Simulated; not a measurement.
# Phonon dispersion of NbC

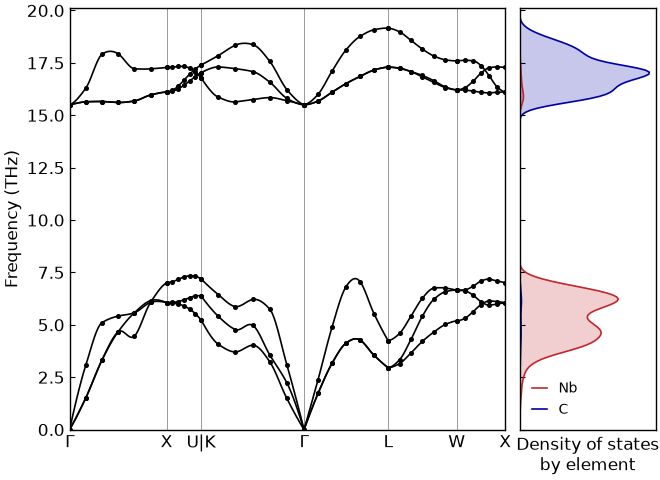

Niobocarbide (NbC), cubic, space group Fm3̄m (No. 225); a = 4.485 Å. Frequencies computed with PBE from force constants that density-functional perturbation theory gave on 6 × 6 × 6 wavevectors (a plane-wave cutoff of 420 eV and 24 × 24 × 24 k-points), at the computed lattice constants. The density of states beside it is slightly smoothed. Dots mark the points of the path between which the lines are smooth curves.

The primitive cell holds two atoms, which makes six branches: three acoustic ones and three optical ones. The highest frequency on these lines is 19.16 THz, at L. A gap from 7.34 to 15.50 THz parts the acoustic from the optical branches. Nb has most of the kinetic energy under the gap (nearly 100 %), C over it (nearly 100 %). The density of states peaks near 17.06 THz; half of all modes lie below 7.34 THz. Along Γ–L, for example, the two lowest branches coincide: they are the transverse acoustic pair, which reaches 2.95 THz at L. At 300 K the thermal energy kT corresponds to 6.25 THz; the harmonic heat capacity then reaches 75 % of the classical 3R per mole of atoms.

The run (DFPT phonons and electron-phonon coupling, PBE, NbC, 2 atoms, k-mesh 24×24×24, cutoff 420 eV, q-mesh 6×6×6, dense mesh 40×40×40) took 3.5 min on 1 × NVIDIA GB200 (shared by up to 2 runs) with 16 threads of Arm Neoverse V2, shared host.
